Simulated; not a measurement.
# How the atoms sit in AlAu

AlAu in the tetragonal space group P4/nmm, with a = 4.135 Å and c = 3.801 Å. Cell and atoms were relaxed with LDA.

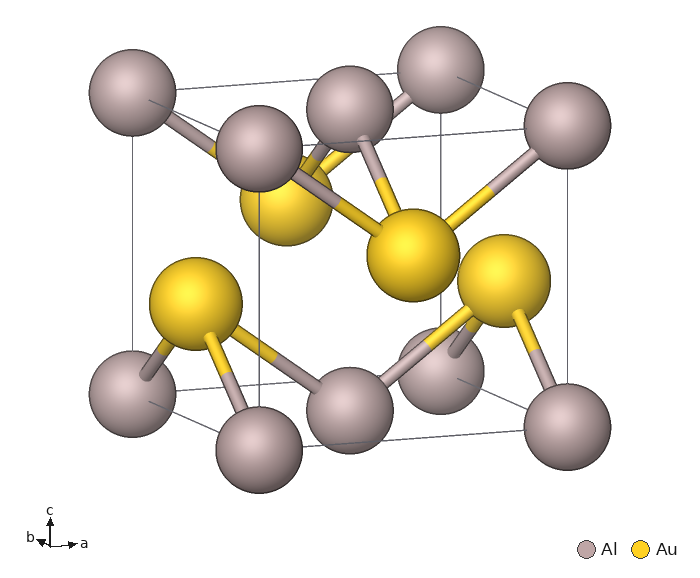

Thin lines mark the conventional cell.

Each Al has four Au neighbours, 2.55 Å away, at the corners of a tetrahedron. Around each Au lie four Al, 2.55 Å away.

The conventional cell holds 2 formula units in 65.0 Å³, which makes a density of 11.44 g/cm³. The structure is taken as given: this run doesn't tell whether it is the form that the compound takes at room conditions.

The run (cell relaxation, LDA, AlAu, 4 atoms, k-mesh 12×10×10, cutoff 1034 eV) took 4.2 min on 4 threads of Arm Neoverse V1, shared host.
